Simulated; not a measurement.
## Geometry relaxation, with input and output: TiAl

TiAl (P4/mmm, 2 atoms in the cell), computed with DFT PBEsol, scalar-relativistic, plane waves, PAW, no spin polarisation.

The structure derives from an entry of the Crystallography Open Database. Figures and captions count atoms from 1; the log counts them from 0 in places.

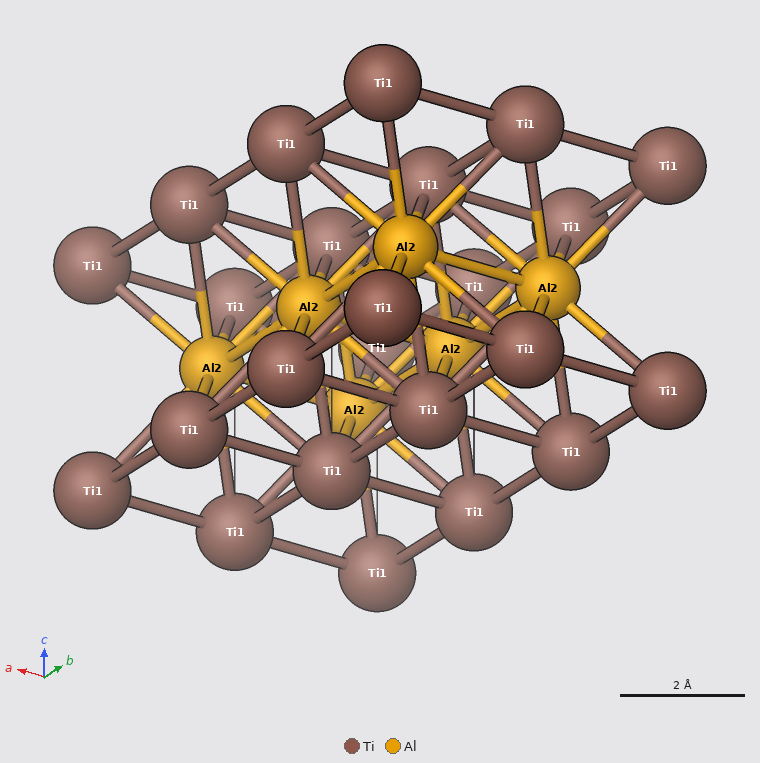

The input geometry (ball-and-stick view of the cell of the calculation, repeated 2 × 3 × 1, seen at an oblique angle; atoms are numbered from 1 in the order of the input).

The input:
```yaml
crystal:
  lattice:
    - [2.7951585984, 0.0, 0.0]
    - [0.0, 2.7951585984, 0.0]
    - [0.0, 0.0, 4.038740475]
  atoms:
    - { symbol: Ti, position: [0.0, 0.0, 0.0] }
    - { symbol: Al, position: [0.5, 0.5, 0.5] }
basis:
  ecutwfc: 420
kpoints:
  mp_grid: { grid: [16, 16, 12] }
hamiltonian:
  xc: pbesol
scf:
  occupations: { method: fermi_dirac, width: 0.15 }
output:
  forces: true
  stress: true
  eigenvalues: true
relax:
  adjacent_minimum: "off"
  f_tol: 0.001
  max_steps: 60
  cell: { stress_tol: 0.01 }
```

Hardware: 2 threads of Intel Xeon @ 2.50GHz (Skylake/Cascade Lake), 189 GiB of memory available, shared host.

Launch command:
```bash
dft run input.yaml --threads 2 --pin off --max-ram 5120MiB --backend cpu --events-out ev --progress --plain --runs-dir out
```

The program's output:
```
Engine: dft, x86_64-unknown-linux-gnu
Pseudopotentials: kind: paw
Pseudopotential: Ti, paw, valence charge 12, recommended cutoff 420 eV (normal), Ti.paw
Pseudopotential: Al, paw, valence charge 3, recommended cutoff 420 eV (normal), Al.paw
Functional definition: PBEsol
  exchange = pbesol_x
  correlation = pbesol_c
Crystal: 2 atoms, lattice volume = 31.554 Å³
Basis set: ecut = 420 eV, 617 PW (Γ), exchange–correlation on 40×40×54 points (8 copies of the dense FFT grid, shifted against one another)
Bands: 12, of which v1, the nominal top of the filled ones, is band 8 counted from 1 (7 counted from 0)
Symmetry: 16 space group operations
Space group: P4/mmm (ITA 123), of the structure as read, at distance tolerance 3.2e-5 Å
k-points: 315 of 3072
Non-local potential: Ti, projectors of the file, l = 0: 3, l = 1: 2, l = 2: 3, l = 3: 1
Non-local potential: Al, projectors of the file, l = 0: 2, l = 1: 2, l = 2: 1
PAW form: soft (Blöchl's): semilocal exchange-correlation on the pseudo side does not see the compensation charge
PAW frozen core: Ti, regenerated for the run's functional, and the local potential with it (the file was generated under x = pbe(κ = 0.804, μ = 0.2195149727645171), c = pbe(β = 0.06672455060314922))
PAW frozen core: Al, regenerated for the run's functional, and the local potential with it (the file was generated under x = pbe(κ = 0.804, μ = 0.2195149727645171), c = pbe(β = 0.06672455060314922))
PAW one-centre angular grid: Ti, 590 points (default); XC on 64 Gauss nodes
PAW one-centre angular grid: Al, 110 points (default); XC on 64 Gauss nodes
Initial density: superposition of atomic densities (neutral atoms: chi_scale 0, normalization atom), corrected by the library's trained network
Initial wavefunctions: pseudopotential atomic-orbital guess
Functional: x = pbesol(κ = 0.804, μ = 0.12345679012345678), c = pbesol(β = 0.046)
SCF iter   1: F=—  HF=-2999.333302 eV  |F-HF|=—  |Δ(HF+E_count)|=         —  Δρ=3.74e-3  dr2=3.15e-3  ethr=1.77e-3  ⟨swp⟩=4.9  Hψ=18796  notcnv=0
preconditioner: auto → none  [metal: Δε(μ)=0.005 eV  Ē_g=5.416 eV  σ=0.150 eV  W_gap=0.01  n_scr=6 (ndim 8)  ℏωp=17.5 eV  f_vac=0.000  D(μ)=1.73/eV (n_scr^D=16)  sad-step TF]
SCF iter   2: F=—  HF=-2999.332462 eV  |F-HF|=—  |Δ(HF+E_count)|=   8.41e-4  Δρ=1.90e-3  dr2=1.42e-3  ethr=2.10e-5  ⟨swp⟩=1.9  Hψ=7417  notcnv=0
SCF iter   3: F=—  HF=-2999.332165 eV  |F-HF|=—  |Δ(HF+E_count)|=   2.96e-4  Δρ=3.50e-4  dr2=3.39e-5  ethr=9.45e-6  ⟨swp⟩=2.4  Hψ=5075  notcnv=0
SCF iter   4: F=—  HF=-2999.332195 eV  |F-HF|=—  |Δ(HF+E_count)|=   3.02e-5  Δρ=1.11e-4  dr2=4.80e-6  ethr=2.26e-7  ⟨swp⟩=2.1  Hψ=5220  notcnv=0
iter 5 did not close the SCF: its close was put off for the readings that it lacked (scf_convergence_deferred on its scf_iter line)
SCF iter   5: F=-2999.332195 eV  HF=-2999.332195 eV  |F-HF|=1.56e-8  |Δ(HF+E_count)|=   8.48e-7  Δρ=1.52e-5  dr2=2.06e-8  ethr=3.20e-8  ⟨swp⟩=2.2  Hψ=4670  notcnv=0
SCF iter   6: F=-2999.332195 eV  HF=-2999.332195 eV  |F-HF|=1.88e-10  |Δ(HF+E_count)|=   1.63e-8  Δρ=1.73e-6  dr2=3.80e-10  ethr=1.37e-10  ⟨swp⟩=1.9  Hψ=11463  notcnv=0
SCF 1 converged in 6 iterations: F = -2999.332195 eV  dr2 = 3.80e-10
  greatest PAW one-centre occupation: 0.999 electrons in one spin orbital (limit 2), on the Ti atom at site 0 (counted from 0), in its partial waves of l = 0
relax step   1: F+E_penalty+E_count = -2999.33219457 eV  Δ(F+E_penalty+E_count) = +0.000e0 eV  max|allowed force component| = 2.268e-30 eV/Å  Δτ_max = 0.0000 Å  P = +0.229 GPa  Ω = 31.554 Å³  (6 SCF iters, dr2 threshold 1.00e-7 eV, accepted)
Crystal: 2 atoms, lattice volume = 31.645 Å³
Initial density: handed on by an earlier stage of this run
Initial wavefunctions: those handed on with the density
iter 1 solved again at ethr=3.18e-8 eV; its pass at ethr=3.10e-3 eV (dr2=4.77e-6 eV) is discarded
SCF iter   1: F=—  HF=-2999.332169 eV  |F-HF|=—  |Δ(HF+E_count)|=         —  Δρ=1.06e-4  dr2=5.43e-6  ethr=3.18e-8  ⟨swp⟩=2.0  Hψ=23602  notcnv=0
preconditioner: auto → none  [metal: Δε(μ)=0.002 eV  Ē_g=5.396 eV  σ=0.150 eV  W_gap=0.00  n_scr=6 (ndim 8)  ℏωp=17.5 eV  f_vac=0.000  D(μ)=1.74/eV (n_scr^D=16)]
SCF iter   2: F=—  HF=-2999.332206 eV  |F-HF|=—  |Δ(HF+E_count)|=   3.65e-5  Δρ=3.89e-5  dr2=2.91e-7  ethr=3.18e-8  ⟨swp⟩=2.0  Hψ=4924  notcnv=0
iter 3 did not close the SCF: its close was put off for the readings that it lacked (scf_convergence_deferred on its scf_iter line)
SCF iter   3: F=-2999.332206 eV  HF=-2999.332206 eV  |F-HF|=1.54e-8  |Δ(HF+E_count)|=   1.70e-7  Δρ=1.18e-5  dr2=2.76e-8  ethr=1.94e-9  ⟨swp⟩=2.4  Hψ=4666  notcnv=0
iter 4 did not close the SCF: its close was put off for the readings that it lacked (scf_convergence_deferred on its scf_iter line)
SCF iter   4: F=-2999.332206 eV  HF=-2999.332206 eV  |F-HF|=4.46e-11  |Δ(HF+E_count)|=   1.16e-8  Δρ=1.02e-6  dr2=2.17e-10  ethr=1.84e-10  ⟨swp⟩=2.1  Hψ=4900  notcnv=0
iter 5 did not close the SCF: its close was put off for the readings that it lacked (scf_convergence_deferred on its scf_iter line)
SCF iter   5: F=-2999.332206 eV  HF=-2999.332206 eV  |F-HF|=1.36e-12  |Δ(HF+E_count)|=  6.96e-11  Δρ=1.36e-7  dr2=2.57e-12  ethr=1.45e-12  ⟨swp⟩=2.3  Hψ=5074  notcnv=0
SCF iter   6: F=-2999.332206 eV  HF=-2999.332206 eV  |F-HF|=0.00e0  |Δ(HF+E_count)|=  1.36e-12  Δρ=1.41e-8  dr2=5.63e-14  ethr=1.00e-12  ⟨swp⟩=1.0  Hψ=8820  notcnv=0
SCF 2 converged in 6 iterations: F = -2999.332206 eV  dr2 = 5.63e-14
relax step   2: F+E_penalty+E_count = -2999.33220563 eV  Δ(F+E_penalty+E_count) = -1.106e-5 eV  max|allowed force component| = 2.465e-32 eV/Å  Δτ_max = 0.0000 Å  P = -0.116 GPa  Ω = 31.645 Å³  energy of the carried Pulay correction = -2.156e-5 eV  (6 SCF iters, dr2 threshold 1.46e-7 eV, accepted)
Crystal: 2 atoms, lattice volume = 31.615 Å³
iter 1 solved again at ethr=2.84e-9 eV; its pass at ethr=3.10e-3 eV (dr2=4.26e-7 eV) is discarded
SCF iter   1: F=—  HF=-2999.332186 eV  |F-HF|=—  |Δ(HF+E_count)|=         —  Δρ=3.27e-5  dr2=4.72e-7  ethr=2.84e-9  ⟨swp⟩=2.0  Hψ=23574  notcnv=0
preconditioner: auto → none  [metal: Δε(μ)=0.002 eV  Ē_g=5.401 eV  σ=0.150 eV  W_gap=0.00  n_scr=6 (ndim 8)  ℏωp=17.5 eV  f_vac=0.000  D(μ)=1.74/eV (n_scr^D=16)]
SCF iter   2: F=—  HF=-2999.332224 eV  |F-HF|=—  |Δ(HF+E_count)|=   3.84e-5  Δρ=1.34e-5  dr2=3.57e-8  ethr=2.84e-9  ⟨swp⟩=2.0  Hψ=4941  notcnv=0
iter 3 did not close the SCF: its close was put off for the readings that it lacked (scf_convergence_deferred on its scf_iter line)
SCF iter   3: F=-2999.332224 eV  HF=-2999.332224 eV  |F-HF|=1.09e-9  |Δ(HF+E_count)|=   2.09e-8  Δρ=3.23e-6  dr2=2.23e-9  ethr=2.38e-10  ⟨swp⟩=2.5  Hψ=4795  notcnv=0
iter 4 did not close the SCF: its close was put off for the readings that it lacked (scf_convergence_deferred on its scf_iter line)
SCF iter   4: F=-2999.332224 eV  HF=-2999.332224 eV  |F-HF|=2.73e-12  |Δ(HF+E_count)|=  7.97e-10  Δρ=3.02e-7  dr2=2.09e-11  ethr=1.49e-11  ⟨swp⟩=2.1  Hψ=4914  notcnv=0
iter 5 did not close the SCF: its close was put off for the readings that it lacked (scf_convergence_deferred on its scf_iter line)
SCF iter   5: F=-2999.332224 eV  HF=-2999.332224 eV  |F-HF|=0.00e0  |Δ(HF+E_count)|=  3.64e-12  Δρ=4.70e-8  dr2=4.19e-13  ethr=1.00e-12  ⟨swp⟩=1.0  Hψ=3780  notcnv=0
SCF iter   6: F=-2999.332224 eV  HF=-2999.332224 eV  |F-HF|=9.09e-13  |Δ(HF+E_count)|=  9.09e-13  Δρ=4.35e-9  dr2=1.46e-14  ethr=1.00e-12  ⟨swp⟩=1.0  Hψ=8820  notcnv=0
SCF 3 converged in 6 iterations: F = -2999.332224 eV  dr2 = 1.46e-14
relax step   3: F+E_penalty+E_count = -2999.33222411 eV  Δ(F+E_penalty+E_count) = -1.848e-5 eV  max|allowed force component| = 4.930e-32 eV/Å  Δτ_max = 0.0000 Å  P = -0.001 GPa  Ω = 31.615 Å³  energy of the carried Pulay correction = -1.435e-5 eV  (6 SCF iters, dr2 threshold 3.99e-8 eV, accepted)
Basis set: ecut = 420 eV, 617 PW (Γ), exchange–correlation on 40×40×60 points (8 copies of the dense FFT grid, shifted against one another)
Initial wavefunctions: pseudopotential atomic-orbital guess (no wavefunctions were taken with the density)
iter 1 solved again at ethr=3.13e-9 eV; its pass at ethr=3.10e-3 eV (dr2=4.69e-7 eV) is discarded
SCF iter   1: F=—  HF=-2999.332239 eV  |F-HF|=—  |Δ(HF+E_count)|=         —  Δρ=1.88e-6  dr2=1.02e-9  ethr=3.13e-9  ⟨swp⟩=3.0  Hψ=30391  notcnv=0
SCF iter   2: F=—  HF=-2999.332238 eV  |F-HF|=—  |Δ(HF+E_count)|=   4.15e-7  Δρ=1.08e-6  dr2=4.40e-10  ethr=6.77e-12  ⟨swp⟩=2.3  Hψ=6612  notcnv=0
SCF iter   3: F=—  HF=-2999.332238 eV  |F-HF|=—  |Δ(HF+E_count)|=  5.37e-11  Δρ=7.26e-7  dr2=1.11e-10  ethr=2.94e-12  ⟨swp⟩=1.0  Hψ=3805  notcnv=0
SCF iter   4: F=—  HF=-2999.332238 eV  |F-HF|=—  |Δ(HF+E_count)|=  1.55e-11  Δρ=1.21e-7  dr2=9.05e-13  ethr=7.40e-13 (applied; sched 1.00e-12)  ⟨swp⟩=2.0  Hψ=4422  notcnv=0
SCF iter   5: F=—  HF=-2999.332238 eV  |F-HF|=—  |Δ(HF+E_count)|=  9.09e-13  Δρ=4.98e-8  dr2=1.40e-12  ethr=6.03e-15 (applied; sched 1.00e-12)  ⟨swp⟩=2.4  Hψ=5708  notcnv=0
iter 6 did not close the SCF: its close was put off for the readings that it lacked (scf_convergence_deferred on its scf_iter line)
SCF iter   6: F=-2999.332238 eV  HF=-2999.332238 eV  |F-HF|=4.55e-13  |Δ(HF+E_count)|=  4.55e-13  Δρ=2.96e-8  dr2=4.24e-13  ethr=9.31e-15 (applied; sched 1.00e-12)  ⟨swp⟩=1.0  Hψ=3786  notcnv=0
iter 7 did not close the SCF: its close was put off for the readings that it lacked (scf_convergence_deferred on its scf_iter line)
SCF iter   7: F=-2999.332238 eV  HF=-2999.332238 eV  |F-HF|=1.36e-12  |Δ(HF+E_count)|=    0.00e0  Δρ=1.48e-8  dr2=9.34e-14  ethr=5.33e-15 (applied; sched 1.00e-12)  ⟨swp⟩=1.0  Hψ=3780  notcnv=0
iter 8 did not close the SCF: its close was put off for the readings that it lacked (scf_convergence_deferred on its scf_iter line)
SCF iter   8: F=-2999.332238 eV  HF=-2999.332238 eV  |F-HF|=4.55e-13  |Δ(HF+E_count)|=  4.55e-13  Δρ=8.06e-9  dr2=2.63e-14  ethr=5.33e-15 (applied; sched 1.00e-12)  ⟨swp⟩=1.0  Hψ=3780  notcnv=0
iter 9 did not close the SCF: its close was put off for the readings that it lacked (scf_convergence_deferred on its scf_iter line)
SCF iter   9: F=-2999.332238 eV  HF=-2999.332238 eV  |F-HF|=4.55e-13  |Δ(HF+E_count)|=  4.55e-13  Δρ=1.32e-9  dr2=5.75e-16  ethr=5.33e-15 (applied; sched 1.00e-12)  ⟨swp⟩=1.0  Hψ=3780  notcnv=0
SCF iter  10: F=-2999.332238 eV  HF=-2999.332238 eV  |F-HF|=1.82e-12  |Δ(HF+E_count)|=  1.36e-12  Δρ=1.99e-10  dr2=4.09e-18  ethr=1.00e-12  ⟨swp⟩=1.9  Hψ=9235  notcnv=0
SCF 4 converged in 10 iterations: F = -2999.332238 eV  dr2 = 4.09e-18
relax step   4: F+E_penalty+E_count = -2999.33223845 eV  Δ(F+E_penalty+E_count) = -1.434e-5 eV  max|allowed force component| = 2.465e-32 eV/Å  Δτ_max = 0.0000 Å  P = +0.000 GPa  Ω = 31.615 Å³  stress off target by 6.64e-3 GPa  SCF on the basis re-selected at this cell (its energy is not comparable with the rows above)  (10 SCF iters)
```

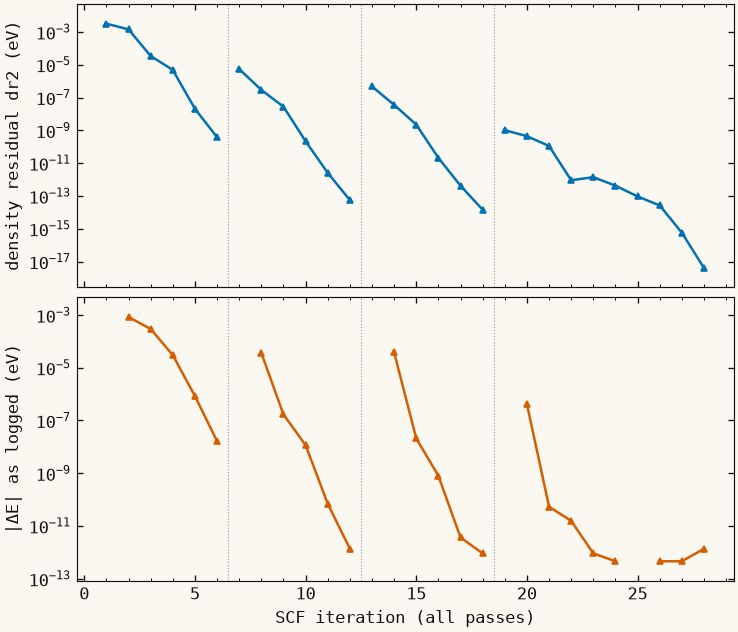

Convergence of the self-consistent field: density residual dr2 and size of the energy change against the SCF iteration. The dotted lines part the SCF passes of the relaxation: geometry steps, rejected trials and re-solves on a re-selected basis. The passes take 6, 6, 6 and 10 iterations.

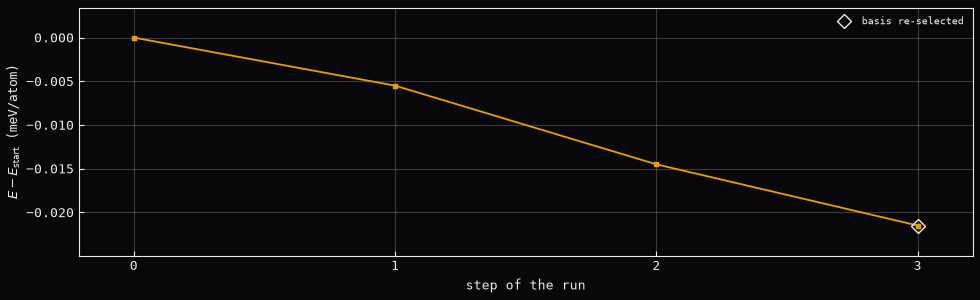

Progress of the relaxation, step by step (the first geometry is step 0 here and step 1 in the log). The energy falls by next to nothing (0.0 meV per atom) in 2 geometry steps. All forces vanish by symmetry, so only the cell relaxes. The pressure goes from 0.23 to 0.00 GPa. The atoms keep their places relative to the cell (all moves are under 0.005 Å). Cell: a = b 2.795 → 2.797 Å (+0.1 %), c 4.039 → 4.040 Å (0.0 %). Volume +0.2 %. The space group stays P4/mmm (No. 123). A last SCF at the same geometry on a re-selected plane-wave basis shifts the energy by next to nothing (0.0 meV per atom). (Atoms are counted from 1 in the order of the input.)

```
basis re-selected at this cell: Δ(F+E_penalty+E_count) = -1.434e-5 eV, ΔP = +0.001 GPa vs the last step (what re-selecting the basis moved, of the pressure what is left beyond the Pulay correction that the steps carried, after the strain that the cell walked since its last selection, with what the two solves' SCF thresholds leave and, on support functions, any second-order correction that the steps lacked; it is no measure of the basis error at this ecutwfc). The dense FFT grid was sized anew with the basis: this SCF ran on 20×20×30 points, the steps before it on 20×20×27, so part of this shift can come from that change (see relax.cell in the input reference). This SCF's stress stands 6.64e-3 GPa from its target on what of the cell is left free (relax.cell.stress_tol is 1.00e-2 GPa) and its largest allowed force component is 2.47e-32 eV/Å (relax.f_tol is 1.00e-3 eV/Å): within both
SCF converged after 10 iterations
Free energy (F): -2999.332238 eV
Harris-Foulkes:  -2999.332238 eV  (|F-HF|=1.82e-12)
Internal energy: -2999.203800 eV  (E = F + TS)
E sigma→0 (E₀):  -2999.268019 eV
Entropy (-TS):   -0.128438 eV (-64.219 meV/atom)
Fermi energy:    11.250248 eV
--- Per-component energies (eV) ---
  E_band       = -159.509762
  E_kinetic    = 297.374558
  E_local      = -1065.817406  (includes V_loc(G=0)·N_el)
  E_nonlocal   = 20.601901
  E_hartree    = 457.549302
  E_xc         = -136.953137
  E_vxc        = -151.769554  (∫ρ·V_xc dr)
  E_paw        = -1477.936318  (= ΣΔE_a)
  E_vpaw       = -174.997983  (= ΣTr[D̂ρ^β])
  E_aug_tail   = 0.000117  (compensation charges beyond the density's cutoff)
  E_ewald      = -1094.181340
  E_core_change = 0.158523  (= ΣΔE_core)
  E_smearing   = -0.128438  (= −TS)
  E_closure    = 0.000000  (closes the sum)
  Σ components = -2999.332238   (vs F -2999.332238, Δ=0.00e0)
--- Forces (eV/Å), atoms counted from 1 ---
  atom   1  Ti     0.00000000    -0.00000000     0.00000000
  atom   2  Al     0.00000000     0.00000000     0.00000000
  max |Σ_I F_I| component: 4.93e-32 eV/Å
--- Stress (GPa, compression-positive) ---
        0.003380       0.000000       0.000000
        0.000000       0.003380       0.000000
        0.000000       0.000000      -0.006639
  P = ⅓ Tr σ = 0.0000 GPa (0.000 kbar)
--- Band table (eV; the first three rows and the last of 315) ---
  k-point 0: bands = ["-45.0796", "-21.5761", "-21.1321", "-21.1321", "2.0820", "9.2847", "10.3403", "10.8788", "13.4651", "13.4651", "14.6208", "17.5806"]
  k-point 1: bands = ["-45.0796", "-21.5774", "-21.1321", "-21.1321", "2.1475", "8.9916", "10.3514", "11.0256", "13.4381", "13.4381", "14.6217", "17.7899"]
  k-point 2: bands = ["-45.0795", "-21.5810", "-21.1320", "-21.1320", "2.3398", "8.3338", "10.3821", "11.2895", "13.3665", "13.3665", "14.6243", "18.3564"]
  k-point 314: bands = ["-44.9488", "-21.5828", "-21.5828", "-21.4628", "8.6008", "8.9148", "8.9148", "13.1569", "13.4273", "13.9343", "15.4886", "15.4886"]
--- Relaxed structure (3 steps of the walk, 3 accepted, 1 SCFs on fresh bases) ---
  F+E_penalty+E_count = -2999.33223845 eV   max|allowed force component| = 2.465e-32 eV/Å   (the final SCF, on the basis selected at the relaxed cell)
  cell:  # Å, volume = 31.6147 Å³
    - [2.7972420859457516, -3.1941986889493163e-35, 0.0]
    - [-3.1941986889493163e-35, 2.7972420859457516, 0.0]
    - [0.0, 0.0, 4.040440201771226]
  atoms:
    - { symbol: Ti, position: [1.3457490121614272e-37, 3.364372530403568e-38, 0.0] }
    - { symbol: Al, position: [0.5, 0.5, 0.5] }
```

Trajectory as extended XYZ (Å, eV, eV/Å), 4 frames, from step=1 to step=4:
```
2
Lattice="2.7952 0.0000 0.0000 0.0000 2.7952 0.0000 0.0000 0.0000 4.0387" Properties=species:S:1:pos:R:3:forces:R:3 step=1 energy=-2999.33219 pressure_GPa=0.23
Ti    0.0000    0.0000    0.0000    0.0000   0.0000   0.0000
Al    1.3976    1.3976    2.0194    0.0000   0.0000   0.0000
2
Lattice="2.7981 0.0000 0.0000 0.0000 2.7981 0.0000 0.0000 0.0000 4.0419" Properties=species:S:1:pos:R:3:forces:R:3 step=2 energy=-2999.33221 pressure_GPa=-0.12
Ti    0.0000    0.0000    0.0000    0.0000   0.0000   0.0000
Al    1.3990    1.3990    2.0210    0.0000   0.0000   0.0000
2
Lattice="2.7972 0.0000 0.0000 0.0000 2.7972 0.0000 0.0000 0.0000 4.0404" Properties=species:S:1:pos:R:3:forces:R:3 step=3 energy=-2999.33222 pressure_GPa=-0.00
Ti    0.0000    0.0000    0.0000    0.0000   0.0000   0.0000
Al    1.3986    1.3986    2.0202    0.0000   0.0000   0.0000
2
Lattice="2.7972 0.0000 0.0000 0.0000 2.7972 0.0000 0.0000 0.0000 4.0404" Properties=species:S:1:pos:R:3:forces:R:3 step=4 energy=-2999.33224 pressure_GPa=0.00
Ti    0.0000    0.0000    0.0000    0.0000   0.0000   0.0000
Al    1.3986    1.3986    2.0202    0.0000   0.0000   0.0000
```

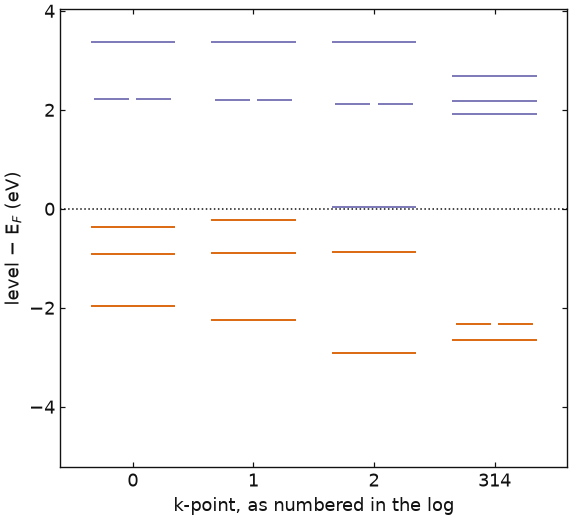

Kohn–Sham levels near the Fermi level (dotted) at the few k-points that the log prints; levels within 0.02 eV of each other stand side by side. The system is metallic on the full mesh.

Key numbers:

```json
{"quantity": "outcome", "value": "converged"}
{"quantity": "space group (tolerance 0.01 Å)", "value": "P4/mmm (123)"}
{"quantity": "electrons treated", "value": "15"}
{"quantity": "free energy", "value": "−2999.3322 eV"}
{"quantity": "Fermi energy", "value": "11.250 eV"}
{"quantity": "gap on the k-point mesh", "value": "none (metallic)"}
{"quantity": "pressure", "value": "0.00 GPa"}
{"quantity": "final volume", "value": "31.61 Å³"}
{"quantity": "largest force (length of the vector) at the end", "value": "under 0.001 eV/Å"}
{"quantity": "final cell", "value": "a = 2.797 Å, b = 2.797 Å, c = 4.040 Å, α = 90.00°, β = 90.00°, γ = 90.00°"}
{"quantity": "wall time", "value": "35 s (CPU time 66 s)"}
{"quantity": "peak memory", "value": "0.46 GiB"}
```

Remarks:

Results for this metal are sensitive to the k-point mesh.
